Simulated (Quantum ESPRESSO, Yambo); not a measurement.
# Excitons of TePb (Fm-3m) on ever denser meshes, part 2 of 4

Aim: follow the lowest exciton of TePb (Fm-3m) as the mesh is refined.

Quantum ESPRESSO 7.5 and Yambo 5.3.0; PBE and many-body steps on it, plane waves. Known limits of the many-body steps: not at the basis limit; model gap, bands may invert with spin-orbit coupling; mesh may overstate the screening; no spin-orbit coupling; coarse k mesh; bindings not settled in the k mesh.

So far. Step 4 (Screening and self-energy, 4×4×4 mesh, 122 bands …): The gap on the mesh goes from 0.74 eV to 0.87 eV, a correction of +0.13 eV. Step 5 (Empty states on the mesh, 4×4×4 mesh, 38 bands): On this mesh the gap is 0.738 eV.

## (7) Excitons

Light makes an electron and a hole together. The Bethe-Salpeter equation adds their screened attraction and their exchange, in a window of bands around the gap.

This step: Bethe-Salpeter equation on PBE with a scissors shift, plane waves, norm-conserving pseudopotentials.

bse3.in reads:

```
optics
bss
bse
em1s
dipoles
rim_cut
RandQpts= 1000000
RandGvec= 1 RL
Chimod= "HARTREE"
BSKmod= "SEX"
BSEmod= "resonant"
BSSmod= "d"
BSENGexx= 20 Ry
BSENGBlk= 4 Ry
% BSEQptR
 1 | 1 |
%
% BSEBands
 21 | 29 |
%
% BEnRange
 0 | 3 | eV
%
% BDmRange
 0.1 | 0.1 | eV
%
BEnSteps= 61
% BLongDir
 1 | 0 | 0 |
%
% BndsRnXs
 14 | 38 |
%
NGsBlkXs= 4 Ry
% LongDrXs
 1 | 1 | 1 |
%
% KfnQP_E
 0.13 | 1.0 | 1.0 |
%
WRbsWF
FFTGvecs= 40 Ry
```

Run with:

```bash
> OMP_NUM_THREADS=1 mpirun -n 8 yambo -F bse3.in -J bse3 -C bse3 > bse3.log
```

The log of the run:

```text
 Yambo, version 5.3.0

 [02] CORE Variables Setup
 =========================

  [... cell, symmetries and grids as in the set-up ...]

  [02.05] Energies & Occupations
  ==============================

  [X] === General ===
  [X] Electronic Temperature                        :  0.000000  0.000000 [eV K]
  [X] Bosonic    Temperature                        :  0.000000  0.000000 [eV K]
  [X] Finite Temperature mode                       : no
  [X] El. density                                   :  0.68189E+24 [cm-3]
  [X] Fermi Level                                   :  10.58492 [eV]

  [X] === Gaps and Widths ===
  [X] Conduction Band Min                           :  0.737770 [eV]
  [X] Valence Band Max                              :  0.000000 [eV]
  [X] Filled Bands                                  :  23
  [X] Empty Bands                                   :   24   38
  [X] Direct Gap                                    :  0.737770 [eV]
  [X] Direct Gap localized at k                     :  3
  [X] Indirect Gap                                  :  0.737770 [eV]
  [X] Indirect Gap between kpts                     :  3  3
  [X] Last valence band width                       :  2.797112 [eV]
  [X] 1st conduction band width                     :  3.341498 [eV]

 [03] Transferred momenta grid and indexing
 ==========================================

 [BZ sampling] Q-grid is User defined and/or read from the database

 IBZ Q-points                                      :   8
 BZ  Q-points                                      :   64

 K/Q-points units:
 rlu = crystal or reduced units; cc = cartesian coordinates; iku = interal k-units

 Q [1]          [rlu]:  0.000000  0.000000  0.000000
 Q [2]          [rlu]:  0.12654E-17  0.12654E-17  0.25000
 Q [3]          [rlu]: -0.25308E-17 -0.25308E-17 -0.50000
 Q [4]          [rlu]:  0.72382E-17  0.25000      0.25000
 Q [5]          [rlu]:  0.11223E-16  0.25000      0.50000
 Q [6]          [rlu]: -0.25308E-17  0.25000     -0.25000
 Q [7]          [rlu]: -0.14476E-16 -0.50000     -0.50000
 Q [8]          [rlu]:  0.250000 -0.500000 -0.250000

  [03.01] X + BSE indexes
  =======================

   [03.01.01] Sigma indexes
   ========================

 [04] Coloumb potential Random Integration (RIM)
 ===============================================

  [04.01] RIM initialization
  ==========================

  * Diagonal components only detected *

  8 x (sBL volume)        :  0.068110 [a.u.]
  sBZ random points       :  1000000
  Points outside the sBZ  :   7968281
  RL volume               :  0.544882 [a.u.]
  Integrated volume       :  0.547051 [a.u.]

  [04.02] RIM integrals
  =====================

  Gamma point sphere radius             :  0.074078 [a.u.]
  Points outside the sphere             :   800476
  [Int_sBZ(q=0) 1/q^2]*(Vol_sBZ)^(-1/3) =:  7.776341
                                 should be <:  7.795600

  Summary of Coulomb integrals for non-metallic bands |Q|[au] RIM/Bare

  Q [1] 0.100000E-4 0.997530 * Q [2] 0.222800 1.068455
  Q [4] 0.257267 1.068048 * Q [6] 0.363830 1.030576
  Q [5] 0.426629 1.023062 * Q [3] 0.445599 1.020719
  Q [7] 0.514534 1.016898 * Q [8] 0.575266 1.013869

 [WARNING] [BS] User bands 21-29 break level degeneracy

 [05] External/Internal QP corrections
 =====================================

 [QP_apply] Action to be applied: USER defined scissor

  [05.01]  QP corrections report
  ==============================

  [K+QP] === General ===
  [K+QP] Electronic Temperature                     :  0.000000  0.000000 [eV K]
  [K+QP] Bosonic    Temperature                     :  0.000000  0.000000 [eV K]
  [K+QP] Finite Temperature mode                    : no
  [K+QP] El. density                                :  0.68189E+24 [cm-3]
  [K+QP] Fermi Level                                :  0.000000 [eV]

  [K+QP] === Gaps and Widths ===
  [K+QP] Conduction Band Min                        :  0.867770 [eV]
  [K+QP] Valence Band Max                           :  0.000000 [eV]
[...]
[coarse-grid] Minimum Bare Gap        [ev]:  0.737770
  [coarse-grid] Minimum Gap Correction  [ev]:  0.130000

  Eqp @ K [1]
  -158.8776 -139.6408 -108.9006 -108.9006 -108.9006  -81.3263  -81.3263  -81.3263
  -36.16511 -36.16511 -36.16002 -36.16002 -36.16002 -16.72790 -16.72790 -16.71958
  -16.71958 -16.71958 -12.02016  -5.60319  -1.34558  -1.34558  -1.34558   4.20927
   4.209268  4.209268  5.955399  5.955402  5.955405  7.500801  7.733668  8.189421
    8.18942  18.34626  18.34626  18.34627  19.62210  19.62213
  Eqp @ K [2]
  -158.8776 -139.6408 -108.9006 -108.9006 -108.9006  -81.3263  -81.3263  -81.3263
  -36.16459 -36.16459 -36.15949 -36.15948 -36.15948 -16.73549 -16.73549 -16.71839
[...]
11.03243  14.56952  14.56953  15.15073  18.95165  19.98053
  Eqp @ K [3]
[...]
15.07756  15.07758  16.22505  16.48893  16.48894  16.79411
  Eqp @ K [4]
[...]
14.23665  14.68276  15.03878  15.03880  15.27674  19.50882
  Eqp @ K [5]
[...]
13.02376  14.21562  15.45172  15.68641  16.11487  16.91672
  [... 2 further k-points ...]
  Eqp @ K [8]
[...]
-36.16480 -36.16456 -36.15927 -36.15927 -36.15884 -16.77234 -16.73026 -16.71227
  -16.71227 -16.69393 -10.18344  -7.98314  -3.78125  -3.78125  -0.35870   1.80496
    5.36054   5.36054   6.98456   6.98456  11.31792  11.32343  11.98177  12.05268
   12.05268  14.57322  15.82869  16.82905  16.84009  16.84011

 [06] Dipoles
 ============

  [06.01] Setup: observables and procedures
  =========================================

  [WARNING] [x,Vnl] slows the Dipoles computation. To neglect it rename the ns.kb_pp file

  [WARNING] [r,Vnl^pseudo] included in position and velocity dipoles.

  [WARNING] In case H contains other non local terms, these are neglected

 [07] Static Dielectric Matrix
 =============================

 [SLK-Inversion]  Pools        :  2
 [SLK-Inversion]  BLACS grid   :  2  2

 [WR./bse3//ndb.em1s]------------------------------------------------------------
  Brillouin Zone Q/K grids (IBZ/BZ)                :    8   64    8   64
  RL vectors                                       :  1989 [WF]
  Coulomb cutoff potential                         : none
  Electronic Temperature                           :  0.000000 [K]
  Bosonic    Temperature                           :  0.000000 [K]
  Static diel. fun.  energies                      : Perdew, Burke & Ernzerhof(X)+Perdew, Burke & Ernzerhof(C)
  wavefunctions                                    : Perdew, Burke & Ernzerhof(X)+Perdew, Burke & Ernzerhof(C)
  Global Gauge                                     : length
  X matrix size                                    :   65
  X band range                                     :   14   38
  X e/h energy range                               : -1.000000 -1.000000 [eV]
  X Time ordering                                  : T
  X Hxc Kernel                                     : HARTREE
  X Drude frequency                                :  0.000000  0.000000
  X poles                                          :  100.0000 [o/o]
  RL vectors in the sum                            :  1989
  [r,Vnl] included                                 : yes
  Field direction                                  :  0.577350E-5  0.577350E-5  0.577350E-5
  BZ energy Double Grid                            : no
  BZ energy DbGd points                            : 0
  BZ Q point size factor                           : -1.000000
  X Optical Averaged directions                    : none

 [08] Bethe Salpeter Equation driver
 ===================================

  [08.01] Bethe Salpeter Equation @q1
  ===================================

   [08.01.01] Transition pre-analysis @q1
   ======================================

   [08.01.02] Transition Groups build-up @q1
   =========================================

   [BSK] Transition groups (total):   32
   [BSK] Size (resonant):  1152
   [BSK]         (total):  1152
   [BSK] N. of matrices :  1

   [08.01.03] Loading Dipoles @q1
   ==============================

   [08.01.04] Independent Particles properties @q1
   ===============================================

   ==========================================================

   [BSE] Exchange components :   725
   [BSE] Correlation components :   65  283

    [08.01.05.01] Screened interaction header I/O
    =============================================

    [08.01.05.02] Main kernel loop
    ==============================

    [08.01.05.03] Wave-Function Phases
    ==================================

    [BSE] WF phases found       :  46.15162 [o/o]

   [08.01.06] BSE solver(s) @q1
   ============================

   [SLK-Digonalization]  Pools        :  2
   [SLK-Digonalization]  BLACS grid   :  2  2

   [08.01.07] Diago Solver @q1
   ===========================

 [11] Game Over & Game summary
```

On 8 MPI ranks of Arm Neoverse V1, shared host.

Numbers from this step:

```
transitions in the window                                      : 1152
direct gap of the transition levels                            : 0.8678 eV
lowest state                                                   : 0.8325 eV
first strong exciton (over a fiftieth of the strongest listed) : 0.8343 eV
binding of the lowest state below the direct gap               : 0.03524 eV
Coulomb term of one mesh cell                                  : 0.06649 eV
```

The binding is 0.53 times the screened Coulomb term of one mesh cell (0.07 eV), so it is not shown settled.

The lowest state lies at 0.833 eV, 0.035 eV under the direct gap.

Lines within 3 meV are set at the lowest of them, and the highest group, which the list may cut short, is left out; lines within 3 meV are set at the lowest of them, and the highest group, which the list may cut short, is left out. Lines of the exciton spectrum (strongest = 100):

```tsv
position (eV)	lines merged	strength, relative
0.833	4	17
1.342	3	100
1.357	3	0.0
1.365	2	0.0
1.690	3	56
1.709	3	0.0
1.713	2	0.0
```

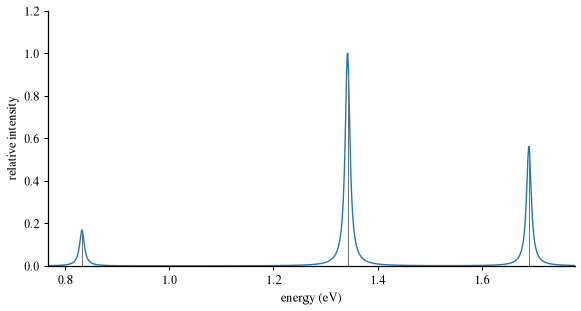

The exciton spectrum, broadened with Lorentzians of width 0.011 eV; bars mark the lines.

The ε₂ has structure finer than the step of the table below, so its rows give means over 0.2 eV, whole bins alone (the curve runs from 0 to 3 eV). Peaks (eV: height): BSE 1.35: 111, 1.70: 71.1, 2.10: 78.8; no electron-hole interaction 1.40: 96.6, 1.75: 58.8, 2.20: 70.1, 2.90: 30.8.

Field along x; broadening 0.1 eV; transition window only. Limits: finite bands, cutoff and mesh; mesh may overstate the screening; no spin-orbit coupling; exciton not shown settled in the k mesh. The ε₂ by photon energy; means over each step:

```tsv
photon energy (eV)	BSE	no electron-hole interaction
0.2	1.84	1.47
0.4	2.88	2.19
0.6	6.04	4.12
0.8	18.1	12.5
1.0	16.7	13.0
1.2	46.4	24.4
1.4	82.2	76.6
1.6	53.9	42.4
1.8	44.6	46.4
2.0	50.0	32.5
2.2	60.7	65.2
2.4	33.2	48.1
2.6	18.1	34.3
2.8	18.4	23.3
```

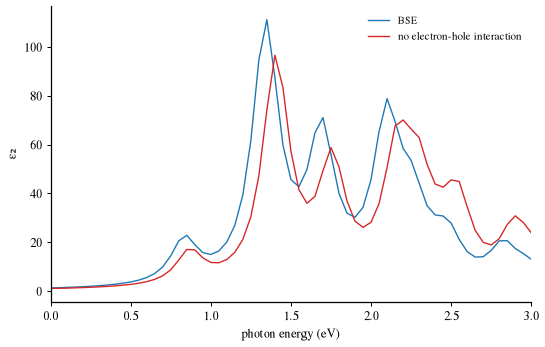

ε₂ against photon energy.

The program warns that the window of bands cuts a degenerate level, which breaks the symmetry of states and spectrum.

## (8) Triplet (no exchange term)

bse4.in, as its differences from bse3.in of step 7:

```diff
@@ -12,3 +12,3 @@
 BSSmod= "d"
-BSENGexx= 20 Ry
+BSENGexx= 1 RL
 BSENGBlk= 4 Ry
```

Run with:

```bash
> OMP_NUM_THREADS=1 mpirun -n 8 yambo -F bse4.in -J bse4,bse3_W -C bse4 > bse4.log
```

The log of the run:

```text
 Yambo, version 5.3.0

 [02] CORE Variables Setup
 =========================

  [... cell, symmetries and grids as in the set-up ...]

  [02.05] Energies & Occupations
  ==============================

  [X] === General ===
  [X] Electronic Temperature                        :  0.000000  0.000000 [eV K]
  [X] Bosonic    Temperature                        :  0.000000  0.000000 [eV K]
  [X] Finite Temperature mode                       : no
  [X] El. density                                   :  0.68189E+24 [cm-3]
  [X] Fermi Level                                   :  10.58492 [eV]

  [X] === Gaps and Widths ===
  [X] Conduction Band Min                           :  0.737770 [eV]
  [X] Valence Band Max                              :  0.000000 [eV]
  [X] Filled Bands                                  :  23
  [X] Empty Bands                                   :   24   38
  [X] Direct Gap                                    :  0.737770 [eV]
  [X] Direct Gap localized at k                     :  3
  [X] Indirect Gap                                  :  0.737770 [eV]
  [X] Indirect Gap between kpts                     :  3  3
  [X] Last valence band width                       :  2.797112 [eV]
  [X] 1st conduction band width                     :  3.341498 [eV]

 [03] Transferred momenta grid and indexing
 ==========================================

 IBZ Q-points                                      :   8
 BZ  Q-points                                      :   64

 K/Q-points units:
 rlu = crystal or reduced units; cc = cartesian coordinates; iku = interal k-units

 Q [1]          [rlu]:  0.000000  0.000000  0.000000
 Q [2]          [rlu]:  0.12654E-17  0.12654E-17  0.25000
 Q [3]          [rlu]: -0.25308E-17 -0.25308E-17 -0.50000
[...]
[K+QP] Indirect Gap between kpts                  :  3  3
  [K+QP] Last valence band width                    :  2.797112 [eV]
  [K+QP] 1st conduction band width                  :  3.341498 [eV]

  [coarse-grid] Minimum Bare Gap        [ev]:  0.737770
  [coarse-grid] Minimum Gap Correction  [ev]:  0.130000

  Eqp @ K [1]
  -158.8776 -139.6408 -108.9006 -108.9006 -108.9006  -81.3263  -81.3263  -81.3263
  -36.16511 -36.16511 -36.16002 -36.16002 -36.16002 -16.72790 -16.72790 -16.71958
  -16.71958 -16.71958 -12.02016  -5.60319  -1.34558  -1.34558  -1.34558   4.20927
[...]
8.18942  18.34626  18.34626  18.34627  19.62210  19.62213
  Eqp @ K [2]
[...]
11.03243  14.56952  14.56953  15.15073  18.95165  19.98053
  Eqp @ K [3]
[...]
15.07756  15.07758  16.22505  16.48893  16.48894  16.79411
  Eqp @ K [4]
[...]
14.23665  14.68276  15.03878  15.03880  15.27674  19.50882
  Eqp @ K [5]
[...]
13.02376  14.21562  15.45172  15.68641  16.11487  16.91672
  [... 2 further k-points ...]
  Eqp @ K [8]
[...]
-16.71227 -16.69393 -10.18344  -7.98314  -3.78125  -3.78125  -0.35870   1.80496
    5.36054   5.36054   6.98456   6.98456  11.31792  11.32343  11.98177  12.05268
   12.05268  14.57322  15.82869  16.82905  16.84009  16.84011

 [06] Dipoles
 ============

  [06.01] Setup: observables and procedures
  =========================================

  [WARNING] [r,Vnl^pseudo] included in position and velocity dipoles.

  [WARNING] In case H contains other non local terms, these are neglected

 [07] Static Dielectric Matrix
 =============================

    [08.01.05.02] Main kernel loop
    ==============================

    [08.01.05.03] Wave-Function Phases
    ==================================

    [BSE] WF phases found       :  46.15162 [o/o]

   [08.01.06] BSE solver(s) @q1
   ============================

   [SLK-Digonalization]  Pools        :  2
   [SLK-Digonalization]  BLACS grid   :  2  2

   [08.01.07] Diago Solver @q1
   ===========================

 [11] Game Over & Game summary
```

The lowest triplet lies at 0.806 eV; without spin-orbit coupling triplets are dark, so no spectrum is read.

The program warns that the window of bands cuts a degenerate level, which breaks the symmetry of states and spectrum.

## (9) Empty states on the mesh, 6×6×6 mesh, 38 bands

This step: Quantum ESPRESSO 7.5; DFT, PBE, plane waves, norm-conserving pseudopotentials.

pw.in reads:

```
&control
  calculation = 'nscf'
  prefix = 'x'
  outdir = 'o'
  pseudo_dir = 'pseudo'
/
&system
  ibrav = 0
  nat = 2
  ntyp = 2
  ecutwfc = 88.0
  nbnd = 38
  force_symmorphic = .true.
/
&electrons
  conv_thr = 1e-9
  electron_maxstep = 80
  diago_full_acc = .true.
  diago_thr_init = 5e-6
/
ATOMIC_SPECIES
  Te 127.6 Te.upf
  Pb 207.2 Pb.upf
CELL_PARAMETERS angstrom
  -0.0000000000 3.2310000000 3.2310000000
  3.2310000000 0.0000000000 3.2310000000
  3.2310000000 3.2310000000 0.0000000000
ATOMIC_POSITIONS crystal
  Te 0.5000000000 0.5000000000 0.5000000000
  Pb 0.0000000000 0.0000000000 0.0000000000
K_POINTS automatic
  6 6 6 0 0 0
```

Run with:

```bash
> OMP_NUM_THREADS=1 mpirun -n 8 pw.x -nk 4 -in pw.in > pw.out
```

The log of the run:

```text
[banner, memory and clock lines left out]
Program PWSCF v.7.5 starts

     Atomic positions and unit cell read from directory:
     o/x.save/

     Message from routine setup:
     using ibrav=0 with symmetry is DISCOURAGED, use correct ibrav instead

     bravais-lattice index     =            0
     lattice parameter (alat)  =       8.6348  a.u.
     unit-cell volume          =     455.2369 (a.u.)^3
     number of atoms/cell      =            2
     number of atomic types    =            2
     number of electrons       =        46.00
[...]
20.0355  26.6395  26.6395  27.2154  29.0713  30.0303

          k = 0.2357 0.2357-0.2357 (  6345 PWs)   bands (ev):

  -148.2927-129.0559 -98.3157 -98.3157 -98.3157 -70.7414 -70.7414 -70.7414
[...]
-6.1220  -6.1220  -0.5547   2.8601   9.5241   9.5241  10.2056  12.0489
    12.4407  12.4407  17.2070  18.2944  18.2944  21.6089  22.6325  22.6325
    23.1071  23.6192  23.6192  25.0698  29.7068  29.7071

          k =-0.3536-0.3536 0.3536 (  6322 PWs)   bands (ev):

     [... further k-points ...]

     highest occupied, lowest unoccupied level (ev):    10.5849   11.3227

     XML data file, pseudopotentials, collected wavefunctions
```

Wall time 4.8 s (8 MPI ranks); peak memory 0.47 GiB.

This step gave:

| Item | Value |
| --- | --- |
| gap | 0.7378 eV |
| k of the valence top | 0, 0, -0.5 |
| k of the conduction bottom | 0, 0, -0.5 |
| least direct gap | 0.7378 eV |
| k points computed | 16 |
| lowest point of the top converged band, above the valence top | 15.70 eV |

On this mesh the gap is 0.738 eV.

## (10) Conversion and set-up

This step: Yambo 5.3.0; conversion and set-up on PBE, plane waves, norm-conserving pseudopotentials.

Run with:

```bash
> (cd o/x.save; p2y > p2y.log; mv SAVE ../..); yambo > setup.log
```

The log of the run:

```text
 Yambo, version 5.3.0

 [02] CORE Variables Setup
 =========================

  [02.01] Unit cells
  ==================

  Cell kind             :  FCC
  Atoms in the cell     :  Te  Pb
  number of Te atoms    :  1
  number of Pb atoms    :  1

  List of atomic masses
  Mass of Te    :  127.6000
  Mass of Pb    :  207.2000

  List of atomic coordinates    : [cc]
  Te1       :  6.105705  6.105705  6.105705  order 1
  Pb1       :  0.000000  0.000000  0.000000  order 2

  Alat factors          :  6.105705  6.105705  6.105705 [a.u.]
  Direct lattice volume :  455.2369 [a.u.]
[...]
Q [ 1]         [rlu]:  0.000000  0.000000  0.000000
 Q [ 2]         [rlu]: -0.43050E-17 -0.43050E-17  0.16667
 Q [ 3]         [rlu]: -0.86100E-17 -0.86100E-17  0.33333
[...]
Q [ 8]         [rlu]: -0.25308E-17  0.16667     -0.33333
 Q [ 9]         [rlu]:  0.86100E-17  0.16667     -0.16667
 Q [10]         [rlu]:  0.96509E-17  0.33333      0.33333
     [... 4 further rows ...]
 Q [15]         [rlu]:  0.166667  0.333333 -0.333333
 Q [16]         [rlu]:  0.166667 -0.500000 -0.333333

  [03.01] X indexes
  =================

   [03.01.01] Sigma indexes
   ========================

 [06] Game Over & Game summary
```

[end of part 2 of 4]

[Paths, hosts, dates, memory and timing lines, banners, echoed tables and standing remarks are left out of the program output.]

[Logs are printed without paths, hosts, clocks, repeated set-up lines and the standing remarks that a program may print on its own settings, such as how far it seeks lower states.]

[Runs of the session that timed out or met a known fault of the program may be left out.]

[Hosts, paths, dates, database ids (printed as entryN), source tags and the programs' standing remarks are cut or masked in the printed files.]
